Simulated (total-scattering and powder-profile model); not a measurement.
# Lines and peaks in the powder pattern of Ba₃SiO

Ba₃SiO in the orthorhombic space group Pnma; a = 7.698 Å, b = 10.809 Å and c = 7.577 Å (computed by DFT). The scan is simulated, not measured: kinematic lines for Mo Kα₁ and Kα₂ radiation, an instrument's peak width, crystallites of 200 nm and a microstrain of 0.1 %, a background and counting noise; each point is the mean of two steps.

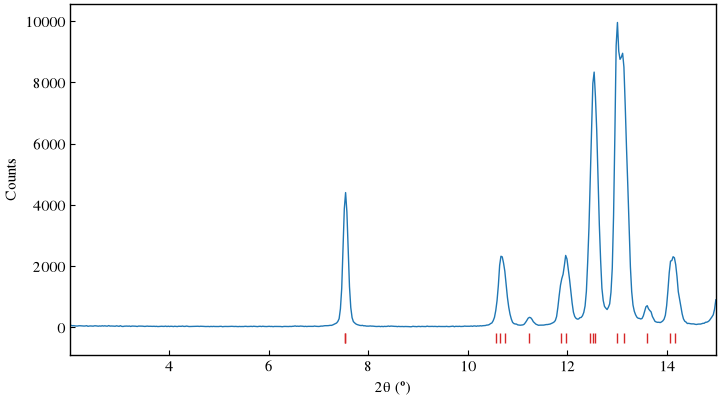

The ticks mark the lines that reach 0.4 % of the strongest. Of the 14 that reach 3 % of the strongest, eight form maxima of their own and six merge with neighbours. The highest peak, at 13.00°, is (220) with d = 3.135 Å. Kα₂ sets a second peak of half the height beside each line, 0.09° higher for (122) at 14.2°, where a line is 0.10° wide, so that the two merge.
